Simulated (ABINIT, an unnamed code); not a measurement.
# Converging GW for CsPbCl3 (Pm-3m) in ABINIT

Aim: raise bands and screening cutoff together for CsPbCl3 (Pm-3m) and follow gap and time.

Main program and level: ABINIT 10.8.3; PBE and many-body steps on it, plane waves.

### Step 1. Set-up

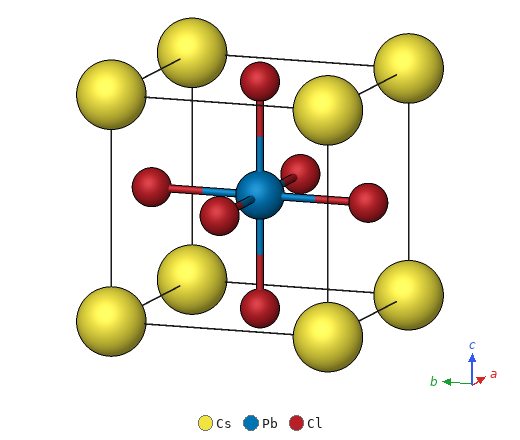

The starting structure, seen from a free direction (caesium yellow, lead blue, chlorine red). Some periodic images of atoms are drawn too.

Structure file:

```cif
data_structure
_symmetry_space_group_name_H-M 'Pm-3m'
_symmetry_Int_Tables_number 221
_cell_length_a 5.6050
_cell_length_b 5.6050
_cell_length_c 5.6050
_cell_angle_alpha 90.000
_cell_angle_beta 90.000
_cell_angle_gamma 90.000
_cell_volume 176.09
loop_
_atom_site_label
_atom_site_type_symbol
_atom_site_symmetry_multiplicity
_atom_site_Wyckoff_symbol
_atom_site_fract_x
_atom_site_fract_y
_atom_site_fract_z
_atom_site_occupancy
Cs1 Cs 1 a 0.00000 0.00000 0.00000 1
Pb1 Pb 1 b 0.50000 0.50000 0.50000 1
Cl1 Cl 3 c 0.50000 0.50000 0.00000 1
```

The cell and positions come from the Crystallography Open Database and are kept as given unless a step says otherwise. Spin-orbit coupling is left out unless a step names it.

### Step 2. Empty states on the mesh, 2×2×2 mesh, 605 bands

This step: ABINIT 10.8.3; DFT, PBE, plane waves, norm-conserving pseudopotentials.

The sums over transitions need many empty states on a uniform mesh; this step solves for them.

Input file run.abi:

```
acell 3*1.0 Angstrom
rprim 
  5.605000000000 0.000000000000 0.000000000000
  0.000000000000 5.605000000000 0.000000000000
  0.000000000000 0.000000000000 5.605000000000
ntypat 3
znucl 55 82 17
natom 5
typat 1 2 3 3 3
xred 
  0.000000000000 0.000000000000 0.000000000000
  0.500000000000 0.500000000000 0.500000000000
  0.500000000000 0.500000000000 0.000000000000
  0.000000000000 0.500000000000 0.500000000000
  0.500000000000 0.000000000000 0.500000000000
pp_dirpath "pseudos"
pseudos "Cs.upf, Pb.upf, Cl.upf"
ecut 32
ngkpt 2 2 2
nshiftk 1
shiftk 0 0 0
kptopt 1
chksymbreak 0
iscf -2
irdden 1
istwfk *1
nband 605
nbdbuf 54
tolwfr 1e-09
nstep 60
prtvol 0
indata_prefix "in"
outdata_prefix "out"
tmpdata_prefix "tmp"
```

On the command line:

```bash
OMP_NUM_THREADS=1 mpirun -n 4 abinit run.abi > log
```

Numbers of over 12 decimals in the logs are rounded to 6 here.

Log:

```text
.Version 10.8.3 of ABINIT. v10.8.2 released Aug 2026.

 Symmetries : space group Pm -3 m (#221); Bravais cP (primitive cubic)
[... echo of the input left out ...]
== DATASET  1 ==================================================================
-   mpi_nproc: 4, omp_nthreads: 1 (-1 if OMP is not activated)

--- !DatasetInfo
iteration_state: {dtset: 1, }
dimensions: {natom: 5, nkpt: 4, mband: 605, nsppol: 1, nspinor: 1, nspden: 1, mpw: 10280, }
cutoff_energies: {ecut:  32.0, pawecutdg:  -1.0, }
[...]
4.44309    4.45206    4.45908    4.45909    4.45909    4.46335    4.48515    4.48528
   4.48538    4.50265    4.50319    4.50784    4.51625    4.51682    4.51710    4.51966
   4.52031    4.52253    4.54218    4.54479    4.54835
 prteigrs : prtvol=0 or 1, do not print more k-points.

== END DATASET(S) ==============================================================
================================================================================

 -outvars: echo values of variables after computation  --------
            nband         605
             nkpt           4
          spgroup         221
 [... the other variables as echoed above ...]

 Calculation completed.
```

Wall time 12 min (4 MPI ranks of Arm Neoverse V1, shared host); peak memory 0.9 GiB; 47 min of CPU time.

Numbers from this step:

| Property | Result |
| --- | --- |
| gap | 1.932 eV |
| k of the valence top | 0.5, 0.5, 0.5 |
| k of the conduction bottom | 0.5, 0.5, 0.5 |
| least direct gap | 1.932 eV |
| k points computed | 4 |
| lowest point of the top converged band, above the valence top | 111.6159 eV |

On this mesh the gap is 1.932 eV.

The density comes from a self-consistent run that is not shown.

### Step 3. Screening, 2×2×2 mesh, 91 bands, screening to 76.2 eV

The RPA dielectric matrix is built and inverted for each q.

This step: RPA screening on PBE, plane waves, norm-conserving pseudopotentials.

Edit run.abi of step 2 so:

```diff
@@ -23,10 +23,11 @@
 chksymbreak 0
-iscf -2
-irdden 1
 istwfk *1
-nband 605
-nbdbuf 54
-tolwfr 1e-09
-nstep 60
-prtvol 0
+occopt 1
+irdwfk 1
+optdriver 3
+nband 91
+ecuteps 2.8
+inclvkb 2
+awtr 1
+symchi 1
 indata_prefix "in"
```

Log:

```text
.Version 10.8.3 of ABINIT. v10.8.2 released Aug 2026.

 Symmetries : space group Pm -3 m (#221); Bravais cP (primitive cubic)
[... echo of the input left out ...]
== DATASET  1 ==================================================================
-   mpi_nproc: 4, omp_nthreads: 1 (-1 if OMP is not activated)

--- !DatasetInfo
iteration_state: {dtset: 1, }
dimensions: {natom: 5, nkpt: 4, mband: 91, nsppol: 1, nspinor: 1, nspden: 1, mpw: 10280, }
cutoff_energies: {ecut:  32.0, pawecutdg:  -1.0, }
electrons: {nelect:   5.20000000E+01, charge:   0.00000000E+00, occopt:   1.00000000E+00, tsmear:   1.00000000E-02, }

 SCREENING: Calculation of the susceptibility and dielectric matrices

 Based on a program developped by R.W. Godby, V. Olevano, G. Onida, and L. Reining.
 Incorporated in ABINIT by V. Olevano, G.-M. Rignanese, and M. Torrent.
.Using double precision arithmetic ; gwpc =  8

[... cell and pseudopotentials left out ...]
--------------------------------------------------------------------------------

 ==== K-mesh for the wavefunctions ====
 Number of points in the irreducible wedge :     4
[... list of points left out ...]
 Together with 48 symmetry operations and time-reversal symmetry
 yields     8 points in the full Brillouin Zone.

 ==== Q-mesh for the screening function ====
 Number of points in the irreducible wedge :     4
[... list of points left out ...]
 Together with 48 symmetry operations and time-reversal symmetry
 yields     8 points in the full Brillouin Zone.

 setmesh: FFT mesh size selected  =    36x   36x   36
          total number of points  =        46656

 vcoul_init : cutoff-mode = AUXILIARY_FUNCTION
 q-points for optical limit:   1
     1)      0.000010    0.000020    0.000030

- screening: taking advantage of time-reversal symmetry
- Maximum band index for partially occupied states nbvw = 26
- Remaining bands to be divided among processors   nbcw = 65
- Number of bands treated by each node ~16

 Number of electrons calculated from density =   52.0000; Expected =   52.0000
 average of density, n =  0.043760
 r_s =    1.7604
 omega_plasma =   20.1788 [eV]

 calculating chi0 at frequencies [eV] :
  1    0.000000E+00    0.000000E+00
  2    0.000000E+00    2.017881E+01

--------------------------------------------------------------------------------
  q-point number  1        q = ( 0.000000, 0.000000, 0.000000) [r.l.u.]
--------------------------------------------------------------------------------
[... chi0 elements left out ...]
 For q-point:  0.000010 0.000020 0.000030
  dielectric constant =   7.2347
  dielectric constant without local fields =   8.1817

  Average fulfillment of the sum rule on Im[epsilon] for q-point    1 :     42.91  [%]
[... wings left out ...]
  q-point number  2        q = ( 0.500000, 0.000000, 0.000000) [r.l.u.]
--------------------------------------------------------------------------------
[... chi0 elements left out ...]
  Average fulfillment of the sum rule on Im[epsilon] for q-point    2 :     51.30  [%]

 [... 2 further q-points ...]
```

Wall time 27 s (4 MPI ranks); peak memory 1.3 GiB.

This step gave:

```
ε∞ with local fields, on this mesh, along the program's q direction : 7.235
the same without local fields                                       : 8.182
plasma frequency                                                    : 20.18 eV
plane waves in the screening matrix                                 : 251
```

Local fields lower ε∞ by 12 %. On a Γ-centred mesh this coarse the value itself is usually too large, while a short band sum pulls it down.

### Step 4. 91 bands, 76.2 eV

The self-energy is evaluated for the states that the input lists, and the levels follow from it, in one-shot runs by the linearised quasiparticle equation.

This step: G0W0 on PBE, plane waves, norm-conserving pseudopotentials.

Edit run.abi of step 3 so:

```diff
@@ -26,8 +26,17 @@
 irdwfk 1
-optdriver 3
+optdriver 4
 nband 91
+gwcalctyp 0
+ecutsigx 32
+symsigma 1
+nkptgw 2
+kptgw 
+  0.5000000000 0.5000000000 0.5000000000
+  0.0000000000 0.0000000000 0.0000000000
+bdgw 
+  23 29
+  24 29
 ecuteps 2.8
-inclvkb 2
-awtr 1
-symchi 1
+irdscr 1
+ppmodel 1
 indata_prefix "in"
```

Log:

```text
.Version 10.8.3 of ABINIT. v10.8.2 released Aug 2026.

 Symmetries : space group Pm -3 m (#221); Bravais cP (primitive cubic)
[... echo of the input left out ...]
== DATASET  1 ==================================================================
-   mpi_nproc: 4, omp_nthreads: 1 (-1 if OMP is not activated)

--- !DatasetInfo
iteration_state: {dtset: 1, }
dimensions: {natom: 5, nkpt: 4, mband: 91, nsppol: 1, nspinor: 1, nspden: 1, mpw: 10280, }
cutoff_energies: {ecut:  32.0, pawecutdg:  -1.0, }
electrons: {nelect:   5.20000000E+01, charge:   0.00000000E+00, occopt:   1.00000000E+00, tsmear:   1.00000000E-02, }

 SIGMA: Calculation of the GW corrections

 Based on a program developped by R.W. Godby, V. Olevano, G. Onida, and L. Reining.
 Incorporated in ABINIT by V. Olevano, G.-M. Rignanese, and M. Torrent.
.Using double precision arithmetic ; gwpc =  8

[... cell and pseudopotentials left out ...]
--------------------------------------------------------------------------------

 ==== K-mesh for the wavefunctions ====
 Number of points in the irreducible wedge :     4
[... list of points left out ...]
 Together with 48 symmetry operations and time-reversal symmetry
 yields     8 points in the full Brillouin Zone.

 ==== Q-mesh for screening function ====
 Number of points in the irreducible wedge :     4
[... list of points left out ...]
 Together with 48 symmetry operations and time-reversal symmetry
 yields     8 points in the full Brillouin Zone.

 vcoul_init : cutoff-mode = AUXILIARY_FUNCTION
 q-points for optical limit:   1
     1)      0.000010    0.000020    0.000030
 setmesh: FFT mesh size selected  =    54x   54x   54
          total number of points  =       157464

 Number of electrons calculated from density =   52.0000; Expected =   52.0000
 average of density, n =  0.043760
 r_s =    1.7604
 omega_plasma =   20.1788 [eV]

 === KS Band Gaps ===
  >>>> For spin  1
   Minimum direct gap =   1.9318 [eV], located at k-point      :   0.5000  0.5000  0.5000
   Fundamental gap    =   1.9318 [eV], Top of valence bands at :   0.5000  0.5000  0.5000
                                       Bottom of conduction at :   0.5000  0.5000  0.5000
 SIGMA fundamental parameters:
 PLASMON POLE MODEL  1
 number of plane-waves for SigmaX                10251
 number of plane-waves for SigmaC and W            251
 number of plane-waves for wavefunctions         10251
 number of bands                                    91
 number of independent spin polarizations            1
 number of spinorial components                      1
 number of k-points in IBZ                           4
 number of q-points in IBZ                           4
 number of symmetry operations                      48
 number of k-points in BZ                            8
 number of q-points in BZ                            8
 number of frequencies for dSigma/dE                 9
 frequency step for dSigma/dE [eV]                0.25
 number of omega for Sigma on real axis              0
 max omega for Sigma on real axis  [eV]           0.00
 zcut for avoiding poles [eV]                     0.10

 EPSILON^-1 parameters (SCR file):
 dimension of the eps^-1 matrix on file            251
 dimension of the eps^-1 matrix used               251
 number of plane-waves for wavefunctions         10251
 number of bands                                    91
 number of q-points in IBZ                           4
 number of frequencies                               2
 number of real frequencies                          1
 number of imag frequencies                          1

 matrix elements of self-energy operator (all in [eV])

 Perturbative Calculation

--- !SelfEnergy_ee
iteration_state: {dtset: 1, }
kpoint     : [   0.500,    0.500,    0.500, ]
spin       : 1
KS_gap     :    1.932
QP_gap     :    3.071
Delta_QP_KS:    1.139
data: !SigmaeeData |
     Band     E0 <VxcDFT>   SigX SigC(E0)      Z dSigC/dE  Sig(E)    E-E0       E
       23   0.573 -14.257 -18.504   3.416   0.778  -0.286 -14.903  -0.646  -0.073
       24   0.573 -14.257 -18.504   3.416   0.778  -0.286 -14.903  -0.646  -0.073
       25   0.573 -14.257 -18.504   3.416   0.778  -0.286 -14.903  -0.646  -0.073
       26   2.787 -15.725 -17.975   2.313   0.801  -0.248 -15.674   0.051   2.838
       27   4.719 -10.379  -6.296  -2.643   0.826  -0.210  -9.189   1.190   5.909
       28   4.719 -10.379  -6.296  -2.643   0.826  -0.210  -9.189   1.190   5.909
[...]
--- !SelfEnergy_ee
iteration_state: {dtset: 1, }
kpoint     : [   0.000,    0.000,    0.000, ]
spin       : 1
KS_gap     :    5.879
QP_gap     :    7.074
Delta_QP_KS:    1.195
data: !SigmaeeData |
     Band     E0 <VxcDFT>   SigX SigC(E0)      Z dSigC/dE  Sig(E)    E-E0       E
[...]
27   6.131  -6.348  -2.686  -3.021   0.846  -0.181  -5.805   0.543   6.674
       28   7.070  -6.633  -2.878  -2.887   0.846  -0.182  -5.899   0.734   7.804
       29   7.070  -6.633  -2.878  -2.887   0.846  -0.182  -5.899   0.734   7.804

== END DATASET(S) ==============================================================
================================================================================

 -outvars: echo values of variables after computation  --------
           etotal      0.0000000000E+00
            nband          91
             nkpt           4
          spgroup         221
 [... the other variables as echoed above ...]

 Calculation completed.
```

It took 9.4 s on 4 MPI ranks; peak memory 1.1 GiB.

This step gave:

* G0W0 gap on the points computed: 3.071 eV
* starting gap on the mesh: 1.932 eV
* k of the valence top: 0.5, 0.5, 0.5
* k of the conduction bottom: 0.5, 0.5, 0.5
* Z at the valence top: 0.801
* Z at the conduction bottom: 0.826
* least direct G0W0 gap on the computed points: 3.071 eV

The gap on the mesh goes from 1.93 eV to 3.07 eV, a correction of +1.14 eV.

### Step 5. Screening, 2×2×2 mesh, 240 bands, screening to 141.5 eV

This step: RPA screening on PBE, plane waves, norm-conserving pseudopotentials.

Edit run.abi of step 4 so:

```diff
@@ -26,17 +26,8 @@
 irdwfk 1
-optdriver 4
-nband 91
-gwcalctyp 0
-ecutsigx 32
-symsigma 1
-nkptgw 2
-kptgw 
-  0.5000000000 0.5000000000 0.5000000000
-  0.0000000000 0.0000000000 0.0000000000
-bdgw 
-  23 29
-  24 29
-ecuteps 2.8
-irdscr 1
-ppmodel 1
+optdriver 3
+nband 240
+ecuteps 5.2
+inclvkb 2
+awtr 1
+symchi 1
 indata_prefix "in"
```

Log:

```text
.Version 10.8.3 of ABINIT. v10.8.2 released Aug 2026.

 Symmetries : space group Pm -3 m (#221); Bravais cP (primitive cubic)
[... echo of the input left out ...]
== DATASET  1 ==================================================================
-   mpi_nproc: 4, omp_nthreads: 1 (-1 if OMP is not activated)

--- !DatasetInfo
iteration_state: {dtset: 1, }
dimensions: {natom: 5, nkpt: 4, mband: 240, nsppol: 1, nspinor: 1, nspden: 1, mpw: 10280, }
cutoff_energies: {ecut:  32.0, pawecutdg:  -1.0, }
electrons: {nelect:   5.20000000E+01, charge:   0.00000000E+00, occopt:   1.00000000E+00, tsmear:   1.00000000E-02, }

 SCREENING: Calculation of the susceptibility and dielectric matrices

 Based on a program developped by R.W. Godby, V. Olevano, G. Onida, and L. Reining.
 Incorporated in ABINIT by V. Olevano, G.-M. Rignanese, and M. Torrent.
.Using double precision arithmetic ; gwpc =  8

[... cell and pseudopotentials left out ...]
--------------------------------------------------------------------------------

 ==== K-mesh for the wavefunctions ====
 Number of points in the irreducible wedge :     4
[... list of points left out ...]
 Together with 48 symmetry operations and time-reversal symmetry
 yields     8 points in the full Brillouin Zone.

 ==== Q-mesh for the screening function ====
 Number of points in the irreducible wedge :     4
[... list of points left out ...]
 Together with 48 symmetry operations and time-reversal symmetry
 yields     8 points in the full Brillouin Zone.

 setmesh: FFT mesh size selected  =    40x   40x   40
          total number of points  =        64000

 vcoul_init : cutoff-mode = AUXILIARY_FUNCTION
 q-points for optical limit:   1
     1)      0.000010    0.000020    0.000030

- screening: taking advantage of time-reversal symmetry
- Maximum band index for partially occupied states nbvw = 26
- Remaining bands to be divided among processors   nbcw = 214
- Number of bands treated by each node ~53

 Number of electrons calculated from density =   52.0000; Expected =   52.0000
 average of density, n =  0.043760
 r_s =    1.7604
 omega_plasma =   20.1788 [eV]

 calculating chi0 at frequencies [eV] :
  1    0.000000E+00    0.000000E+00
  2    0.000000E+00    2.017881E+01

--------------------------------------------------------------------------------
  q-point number  1        q = ( 0.000000, 0.000000, 0.000000) [r.l.u.]
--------------------------------------------------------------------------------
[... chi0 elements left out ...]
 For q-point:  0.000010 0.000020 0.000030
  dielectric constant =   7.2238
  dielectric constant without local fields =   8.2198

  Average fulfillment of the sum rule on Im[epsilon] for q-point    1 :     72.24  [%]
[... wings left out ...]
  q-point number  2        q = ( 0.500000, 0.000000, 0.000000) [r.l.u.]
--------------------------------------------------------------------------------
[... chi0 elements left out ...]
  Average fulfillment of the sum rule on Im[epsilon] for q-point    2 :     77.65  [%]

 [... 2 further q-points ...]
```

The job ended after 1.8 min (4 MPI ranks; peak memory 2.3 GiB; 7.3 min of CPU time).

Numbers from this step:

```yaml
eps_infinity_with_local_fields_on_this_mesh_along_the_program_s_q_direction: 7.224
the_same_without_local_fields: 8.220
plasma_frequency: 20.18 eV
plane_waves_in_the_screening_matrix: 691
```

[end of part 1 of 2]

[Paths, hosts, dates, memory and timing lines, banners, echoed tables and standing remarks are left out of the program output.]

[Logs are printed without paths, hosts, clocks, repeated set-up lines and the standing remarks that a program may print on its own settings, such as how far it seeks lower states.]

[Runs of the session that timed out or met a known fault of the program may be left out.]

[Hosts, paths, dates, database ids (printed as entryN), source tags and the programs' standing remarks are cut or masked in the printed files.]

[G0W0 gaps are taken among the corrected bands and points alone; a level outside them can change the order at an edge.]

[Where the unnamed code stands beside ABINIT at settings called matched, ABINIT's density can come from a denser mesh and the files from another edition; pairs whose starting gaps differed by over 0.03 eV were left out, so agreement reads better than it is.]
